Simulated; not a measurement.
# GaP− (quartet): SPW92, PBE, r2SCAN, PBE0, B3LYP, wB97M-V over vertical spin and charge gaps, aug-cc-pVDZ

How well do these functionals follow the top wave-function level for GaP− (quartet) over vertical spin and charge gaps?

The runs use an electronic-structure code, Gaussian basis; aug-cc-pVDZ, all electrons in the functionals.

The runs, in order: SPW92, PBE, r2SCAN, PBE0, B3LYP, wB97M-V, at charge -1, quartet; charge -1, doublet; charge -1, sextet; charge 0, triplet; charge 0, quintet (not every functional at every point).

24 further runs of the same task are left out: 8 for a known fault of the program, 7 that didn't finish, 9 set aside as unsound or not needed.

## 1. What is computed

The geometry is a PBE0/def2-TZVPD stationary point (not a proven minimum). No spin-orbit coupling is included. The filled d shell of Ga may be among the frozen orbitals whatever the setting's name suggests; the logs give the count.

2 atoms, charge -1, spin multiplicity 4.

Atoms are counted from 1 here; the program's logs count them from 0.

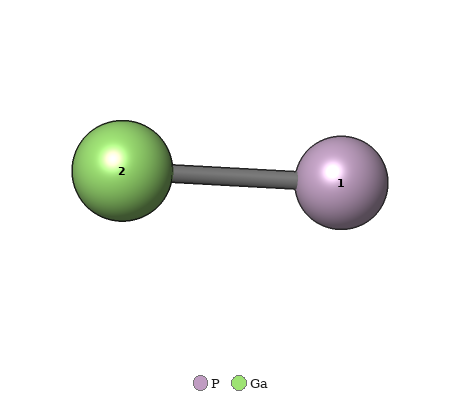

The geometry (phosphorus pink, gallium green); atoms are numbered from 1 in the order of the file.

No dispersion term is added; wB97M-V holds VV10 nonlocal correlation. B3LYP takes the VWN-RPA correlation.

The geometry shown and the zero of energy belong to the point charge -1, quartet. The yardstick, UCCSD(T), and other wave-function levels (R restricted, U unrestricted, valence and pair active spaces) come from earlier runs.

## 2. SPW92, charge -1, quartet

Contents of in.yaml:

```yaml
crystal:
  periodic: [false, false, false]
  atoms:
    - {symbol: P, position_ang: [0.000000, 0.000000, 0.000000]}
    - {symbol: Ga, position_ang: [0.000000, 0.000000, 2.354100]}
basis:
  gaussian: {orbitals: aug-cc-pVDZ}
total_charge: -1
magnetization: {spin_polarized: true, initial_magnetization: 3}
hamiltonian: {xc: {name: SPW92}}
```

Run with:

```sh
dft run in.yaml --threads 1 --pin off --events-out ev --progress --plain --max-ram 2393MiB
```

The log of the run (excerpt; [...] marks lines left out):

```text
Functional definition: SPW92
  name "SPW92"
  cite "Dirac, Proc. Camb. Phil. Soc. 26, 376 (1930) doi:10.1017/S0305004100016108"
  cite "Slater, Phys. Rev. 81, 385 (1951) doi:10.1103/PhysRev.81.385"
  cite "Perdew & Wang, Phys. Rev. B 45, 13244 (1992) doi:10.1103/PhysRevB.45.13244"
[...]
744 factors; their error is unknown
[...]
mean field -61547.54766789 eV, -2261.8306583688 hartree, gradient 7.4e-6 eV, S^2 3.754176; 13 other end points of the search recorded, 0 dependent functions left out
reference -61547.54770034 eV, -2261.8306595614 hartree; 25, 22 occupied and 38, 41 virtual orbitals, 744 factors
Total energy: -61547.54770034 eV, -2261.8306595614 hartree
```

It took 9 s on 1 thread of Arm Neoverse V2, shared host.

From the report: ⟨S²⟩ of the determinant 3.754 (pure quartet: 3.75).

## 3. SPW92, charge 0, triplet

in.yaml: that of step 2 with these lines changed.

```diff
@@ -7,4 +7,3 @@
   gaussian: {orbitals: aug-cc-pVDZ}
-total_charge: -1
-magnetization: {spin_polarized: true, initial_magnetization: 3}
+magnetization: {spin_polarized: true, initial_magnetization: 2}
 hamiltonian: {xc: {name: SPW92}}
```

Launched as before.

The log of the run (excerpt; [...] marks lines left out):

```text
Functional definition: SPW92
  name "SPW92"
  cite "Dirac, Proc. Camb. Phil. Soc. 26, 376 (1930) doi:10.1017/S0305004100016108"
  cite "Slater, Phys. Rev. 81, 385 (1951) doi:10.1103/PhysRev.81.385"
  cite "Perdew & Wang, Phys. Rev. B 45, 13244 (1992) doi:10.1103/PhysRevB.45.13244"
[...]
744 factors; their error is unknown
[...]
mean field -61547.12431918 eV, -2261.8151005907 hartree, gradient 2.2e-6 eV, S^2 2.008619; 15 other end points of the search recorded, 0 dependent functions left out
reference -61547.12435416 eV, -2261.8151018763 hartree; 24, 22 occupied and 39, 41 virtual orbitals, 744 factors
Total energy: -61547.12435416 eV, -2261.8151018763 hartree
```

It took 7.5 s on 1 thread of Arm Neoverse V2, shared host.

From the report: ⟨S²⟩ of the determinant 2.009 (pure triplet: 2.00).

From charge -1, quartet: +9.8 kcal/mol.

## 4. PBE, charge -1, quartet

Contents of in.yaml:

```yaml
crystal:
  periodic: [false, false, false]
  atoms:
    - {symbol: P, position_ang: [0.000000, 0.000000, 0.000000]}
    - {symbol: Ga, position_ang: [0.000000, 0.000000, 2.354100]}
basis:
  gaussian: {orbitals: aug-cc-pVDZ}
total_charge: -1
magnetization: {spin_polarized: true, initial_magnetization: 3}
hamiltonian: {xc: {name: PBE}}
output: {orbitals: {seedname: orbitals}}
```

Same command.

The log of the run (excerpt; [...] marks lines left out):

```text
Functional definition: PBE
  name "PBE"
  cite "Perdew, Burke & Ernzerhof, Phys. Rev. Lett. 77, 3865 (1996) doi:10.1103/PhysRevLett.77.3865"
  parent pbe
[...]
744 factors; their error is unknown
[...]
mean field -61652.26140741 eV, -2265.6788173184 hartree, gradient 5.7e-6 eV, S^2 3.755722; 14 other end points of the search recorded, 0 dependent functions left out
reference -61652.26144766 eV, -2265.6788187978 hartree; 25, 22 occupied and 38, 41 virtual orbitals, 744 factors
Total energy: -61652.26144766 eV, -2265.6788187978 hartree
```

Wall time 18 s (1 thread of Arm Neoverse V2, shared host).

From the report: ⟨S²⟩ of the determinant 3.756 (pure quartet: 3.75).

## 5. PBE, charge -1, doublet

in.yaml: that of step 4 with these lines changed.

```diff
@@ -8,3 +8,3 @@
 total_charge: -1
-magnetization: {spin_polarized: true, initial_magnetization: 3}
+magnetization: {spin_polarized: true, initial_magnetization: 1}
 hamiltonian: {xc: {name: PBE}}
```

Same command.

The log of the run (excerpt; [...] marks lines left out):

```text
Functional definition: PBE
  name "PBE"
  cite "Perdew, Burke & Ernzerhof, Phys. Rev. Lett. 77, 3865 (1996) doi:10.1103/PhysRevLett.77.3865"
  parent pbe
[...]
744 factors; their error is unknown
[...]
mean field -61653.87894115 eV, -2265.7382605873 hartree, gradient 7.3e-6 eV, S^2 0.756948; 11 other end points of the search recorded, 0 dependent functions left out
reference -61653.87897792 eV, -2265.7382619386 hartree; 24, 23 occupied and 39, 40 virtual orbitals, 744 factors
Total energy: -61653.87897792 eV, -2265.7382619386 hartree
```

It took 14 s on 1 thread of Arm Neoverse V2, shared host.

From the report: ⟨S²⟩ of the determinant 0.757 (pure doublet: 0.75).

From charge -1, quartet: -37.3 kcal/mol.

## 6. PBE, charge -1, sextet

in.yaml: that of step 5 with these lines changed.

```diff
@@ -8,3 +8,3 @@
 total_charge: -1
-magnetization: {spin_polarized: true, initial_magnetization: 1}
+magnetization: {spin_polarized: true, initial_magnetization: 5}
 hamiltonian: {xc: {name: PBE}}
```

Launched as before.

The log of the run (excerpt; [...] marks lines left out):

```text
Functional definition: PBE
  name "PBE"
  cite "Perdew, Burke & Ernzerhof, Phys. Rev. Lett. 77, 3865 (1996) doi:10.1103/PhysRevLett.77.3865"
  parent pbe
[...]
744 factors; their error is unknown
[...]
mean field -61650.23752570 eV, -2265.6044410377 hartree, gradient 3.7e-5 eV, S^2 8.753267; 12 other end points of the search recorded, 0 dependent functions left out
reference -61650.23756607 eV, -2265.6044425212 hartree; 26, 21 occupied and 37, 42 virtual orbitals, 744 factors
Total energy: -61650.23756607 eV, -2265.6044425212 hartree
```

Wall time 11 s (1 thread of Arm Neoverse V2, shared host).

From the report: ⟨S²⟩ of the determinant 8.753 (pure sextet: 8.75).

From charge -1, quartet: +46.7 kcal/mol.

## 7. PBE, charge 0, triplet

in.yaml: that of step 6 with these lines changed.

```diff
@@ -7,4 +7,3 @@
   gaussian: {orbitals: aug-cc-pVDZ}
-total_charge: -1
-magnetization: {spin_polarized: true, initial_magnetization: 5}
+magnetization: {spin_polarized: true, initial_magnetization: 2}
 hamiltonian: {xc: {name: PBE}}
```

Same command.

The log of the run (excerpt; [...] marks lines left out):

```text
Functional definition: PBE
  name "PBE"
  cite "Perdew, Burke & Ernzerhof, Phys. Rev. Lett. 77, 3865 (1996) doi:10.1103/PhysRevLett.77.3865"
  parent pbe
[...]
744 factors; their error is unknown
[...]
mean field -61651.89851436 eV, -2265.6654812450 hartree, gradient 7.6e-6 eV, S^2 2.013742; 13 other end points of the search recorded, 0 dependent functions left out
reference -61651.89855596 eV, -2265.6654827738 hartree; 24, 22 occupied and 39, 41 virtual orbitals, 744 factors
Total energy: -61651.89855596 eV, -2265.6654827738 hartree
```

Wall time 16 s (1 thread of Arm Neoverse V2, shared host).

From the report: ⟨S²⟩ of the determinant 2.014 (pure triplet: 2.00).

From charge -1, quartet: +8.4 kcal/mol.

## 8. PBE, charge 0, quintet

in.yaml: that of step 7 with these lines changed.

```diff
@@ -7,3 +7,3 @@
   gaussian: {orbitals: aug-cc-pVDZ}
-magnetization: {spin_polarized: true, initial_magnetization: 2}
+magnetization: {spin_polarized: true, initial_magnetization: 4}
 hamiltonian: {xc: {name: PBE}}
```

Same command.

The log of the run (excerpt; [...] marks lines left out):

```text
Functional definition: PBE
  name "PBE"
  cite "Perdew, Burke & Ernzerhof, Phys. Rev. Lett. 77, 3865 (1996) doi:10.1103/PhysRevLett.77.3865"
  parent pbe
[...]
744 factors; their error is unknown
[...]
mean field -61649.80233120 eV, -2265.5884479348 hartree, gradient 2.5e-5 eV, S^2 6.003719; 1 other end points of the search recorded, 0 dependent functions left out
reference -61649.80240426 eV, -2265.5884506196 hartree; 25, 21 occupied and 38, 42 virtual orbitals, 744 factors
Total energy: -61649.80240426 eV, -2265.5884506196 hartree
```

Wall time 2.3 s (1 thread of Arm Neoverse V2, shared host).

From the report: ⟨S²⟩ of the determinant 6.004 (pure quintet: 6.00).

From charge -1, quartet: +56.7 kcal/mol.

## 9. r2SCAN, charge -1, quartet

Contents of in.yaml:

```yaml
crystal:
  periodic: [false, false, false]
  atoms:
    - {symbol: P, position_ang: [0.000000, 0.000000, 0.000000]}
    - {symbol: Ga, position_ang: [0.000000, 0.000000, 2.354100]}
basis:
  gaussian: {orbitals: aug-cc-pVDZ}
total_charge: -1
magnetization: {spin_polarized: true, initial_magnetization: 3}
hamiltonian: {xc: {name: r2SCAN}}
```

Same command.

The log of the run (excerpt; [...] marks lines left out):

```text
Functional definition: r2SCAN
  name "r2SCAN"
  cite "Furness, Kaplan, Ning, Perdew & Sun, J. Phys. Chem. Lett. 11, 8208 (2020) doi:10.1021/acs.jpclett.0c02405"
  cite "Furness, Kaplan, Ning, Perdew & Sun, J. Phys. Chem. Lett. 11, 9248 (2020) doi:10.1021/acs.jpclett.0c03077"
  parent r2scan
[...]
744 factors; their error is unknown
[...]
mean field -61663.30225006 eV, -2266.0845608023 hartree, gradient 1.0e-5 eV, S^2 3.768848; 14 other end points of the search recorded, 0 dependent functions left out
reference -61663.30233551 eV, -2266.0845639424 hartree; 25, 22 occupied and 38, 41 virtual orbitals, 744 factors
Total energy: -61663.30233551 eV, -2266.0845639424 hartree
```

Run time: 61 s. Hardware: 1 thread of Arm Neoverse V2, shared host.

From the report: ⟨S²⟩ of the determinant 3.769 (pure quartet: 3.75).

## 10. r2SCAN, charge -1, doublet

in.yaml: that of step 9 with these lines changed.

```diff
@@ -8,3 +8,3 @@
 total_charge: -1
-magnetization: {spin_polarized: true, initial_magnetization: 3}
+magnetization: {spin_polarized: true, initial_magnetization: 1}
 hamiltonian: {xc: {name: r2SCAN}}
```

Launched as before.

The log of the run (excerpt; [...] marks lines left out):

```text
Functional definition: r2SCAN
  name "r2SCAN"
  cite "Furness, Kaplan, Ning, Perdew & Sun, J. Phys. Chem. Lett. 11, 8208 (2020) doi:10.1021/acs.jpclett.0c02405"
  cite "Furness, Kaplan, Ning, Perdew & Sun, J. Phys. Chem. Lett. 11, 9248 (2020) doi:10.1021/acs.jpclett.0c03077"
  parent r2scan
[...]
744 factors; their error is unknown
[...]
mean field -61664.86478445 eV, -2266.1419828821 hartree, gradient 3.2e-6 eV, S^2 0.765276; 10 other end points of the search recorded, 0 dependent functions left out
reference -61664.86483659 eV, -2266.1419847979 hartree; 24, 23 occupied and 39, 40 virtual orbitals, 744 factors
Total energy: -61664.86483659 eV, -2266.1419847979 hartree
```

Wall time 26 s (1 thread of Arm Neoverse V2, shared host).

From the report: ⟨S²⟩ of the determinant 0.765 (pure doublet: 0.75).

From charge -1, quartet: -36.0 kcal/mol.

## 11. r2SCAN, charge -1, sextet

in.yaml: that of step 10 with these lines changed.

```diff
@@ -8,3 +8,4 @@
 total_charge: -1
-magnetization: {spin_polarized: true, initial_magnetization: 1}
+magnetization: {spin_polarized: true, initial_magnetization: 5}
 hamiltonian: {xc: {name: r2SCAN}}
+output: {forces: true}
```

Launched as before.

The log of the run (excerpt; [...] marks lines left out):

```text
Functional definition: r2SCAN
  name "r2SCAN"
  cite "Furness, Kaplan, Ning, Perdew & Sun, J. Phys. Chem. Lett. 11, 8208 (2020) doi:10.1021/acs.jpclett.0c02405"
  cite "Furness, Kaplan, Ning, Perdew & Sun, J. Phys. Chem. Lett. 11, 9248 (2020) doi:10.1021/acs.jpclett.0c03077"
  parent r2scan
[...]
744 factors; their error is unknown
[...]
mean field -61661.45768221 eV, -2266.0167741841 hartree, gradient 3.4e-5 eV, S^2 8.758173; 5 other end points of the search recorded, 0 dependent functions left out
[...]
reference -61661.45776365 eV, -2266.0167771771 hartree; 26, 21 occupied and 37, 42 virtual orbitals, 744 factors
Total energy: -61661.45776365 eV, -2266.0167771771 hartree
Atom 0 at     0.000000     0.000000     0.000000 Å, force    -0.000000     0.000000    -1.536434 eV/Å
Atom 1 at     0.000000     0.000000     2.354100 Å, force     0.000000    -0.000000     1.536434 eV/Å
Dipole moment:     0.000000    -0.000000    -0.727964 e Å
```

Run time: 17 s. Hardware: 1 thread of Arm Neoverse V2, shared host.

From the report: ⟨S²⟩ of the determinant 8.758 (pure sextet: 8.75).

From charge -1, quartet: +42.5 kcal/mol.

## 12. r2SCAN, charge 0, triplet

Contents of in.yaml:

```yaml
crystal:
  periodic: [false, false, false]
  atoms:
    - {symbol: P, position_ang: [0.000000, 0.000000, 0.000000]}
    - {symbol: Ga, position_ang: [0.000000, 0.000000, 2.354100]}
basis:
  gaussian: {orbitals: aug-cc-pVDZ}
magnetization: {spin_polarized: true, initial_magnetization: 2}
hamiltonian: {xc: {name: r2SCAN}}
```

Same command.

The log of the run (excerpt; [...] marks lines left out):

```text
Functional definition: r2SCAN
  name "r2SCAN"
  cite "Furness, Kaplan, Ning, Perdew & Sun, J. Phys. Chem. Lett. 11, 8208 (2020) doi:10.1021/acs.jpclett.0c02405"
  cite "Furness, Kaplan, Ning, Perdew & Sun, J. Phys. Chem. Lett. 11, 9248 (2020) doi:10.1021/acs.jpclett.0c03077"
  parent r2scan
[...]
744 factors; their error is unknown
[...]
mean field -61662.88767039 eV, -2266.0693252803 hartree, gradient 5.1e-6 eV, S^2 2.017853; 12 other end points of the search recorded, 0 dependent functions left out
reference -61662.88769356 eV, -2266.0693261319 hartree; 24, 22 occupied and 39, 41 virtual orbitals, 744 factors
Total energy: -61662.88769356 eV, -2266.0693261319 hartree
```

It took 52 s on 1 thread of Arm Neoverse V2, shared host.

From the report: ⟨S²⟩ of the determinant 2.018 (pure triplet: 2.00).

From charge -1, quartet: +9.6 kcal/mol.

## 13. r2SCAN, charge 0, quintet

in.yaml: that of step 12 with these lines changed.

```diff
@@ -7,3 +7,3 @@
   gaussian: {orbitals: aug-cc-pVDZ}
-magnetization: {spin_polarized: true, initial_magnetization: 2}
+magnetization: {spin_polarized: true, initial_magnetization: 4}
 hamiltonian: {xc: {name: r2SCAN}}
```

The command is unchanged.

The log of the run (excerpt; [...] marks lines left out):

```text
Functional definition: r2SCAN
  name "r2SCAN"
  cite "Furness, Kaplan, Ning, Perdew & Sun, J. Phys. Chem. Lett. 11, 8208 (2020) doi:10.1021/acs.jpclett.0c02405"
  cite "Furness, Kaplan, Ning, Perdew & Sun, J. Phys. Chem. Lett. 11, 9248 (2020) doi:10.1021/acs.jpclett.0c03077"
  parent r2scan
[...]
744 factors; their error is unknown
[...]
mean field -61660.94381398 eV, -2265.9978898751 hartree, gradient 9.0e-5 eV, S^2 6.009442; 1 other end points of the search recorded, 0 dependent functions left out
reference -61660.94385598 eV, -2265.9978914183 hartree; 25, 21 occupied and 38, 42 virtual orbitals, 744 factors
Total energy: -61660.94385598 eV, -2265.9978914183 hartree
```

It took 8 s on 1 thread of Arm Neoverse V2, shared host.

From the report: ⟨S²⟩ of the determinant 6.009 (pure quintet: 6.00).

From charge -1, quartet: +54.4 kcal/mol.

[end of part 1 of 3]
